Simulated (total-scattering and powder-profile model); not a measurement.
# Reading crystallite size from peak widths: K₄PbO₃

K₄PbO₃, orthorhombic, space group Pbca (No. 61), a = 6.543 Å, b = 11.405 Å and c = 18.709 Å. The lines were simulated for Mo Kα₁ and Kα₂ radiation with everything equal but the crystallites: large ones, ones of 100 nm and 30 nm, and ones with a microstrain of 0.2 %. The left panel shows the shape that the simulation gives one line, without its neighbours; the right one shows the widths of all lines. All widths are those of the Kα₁ line alone; the Kα₂ line beside it widens the peak that is measured.

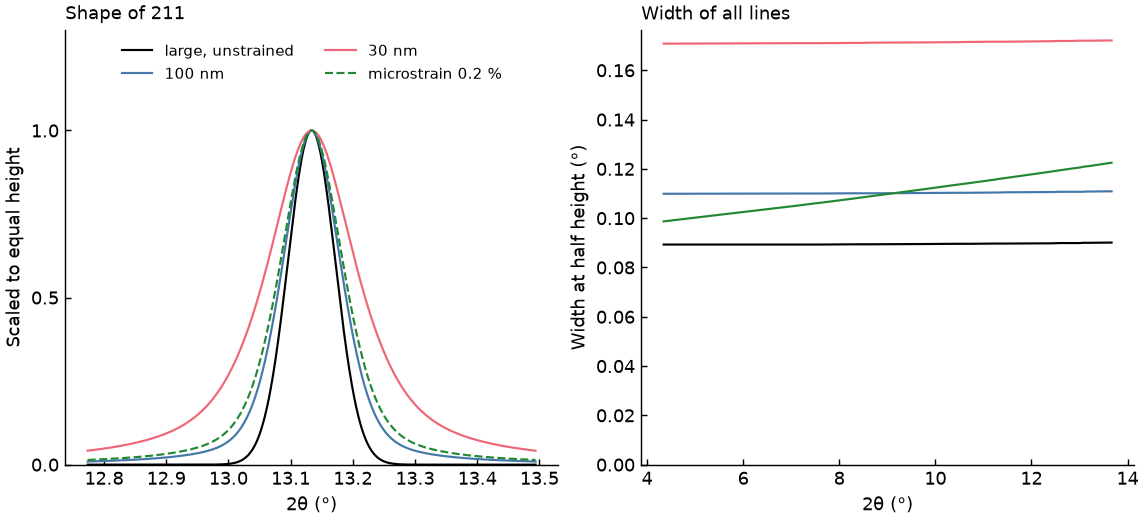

(211) at 13.1° is 0.090° wide for large, unstrained crystallites, which is the instrument's share, and 0.172° for crystallites of 30 nm. Scherrer's formula D = 0.9λ/(β cos θ), with the difference of 0.082° as β, gives 45 nm against the 30 nm put in; the two widths don't simply add, since the instrument's part is Gaussian and that of the size Lorentzian. Microstrain, a spread of the lattice constants, broadens lines by 4ε tan θ and so acts most at high angles, while the size broadens them by 1/cos θ, nearly evenly at low angles. That difference tells the two apart.
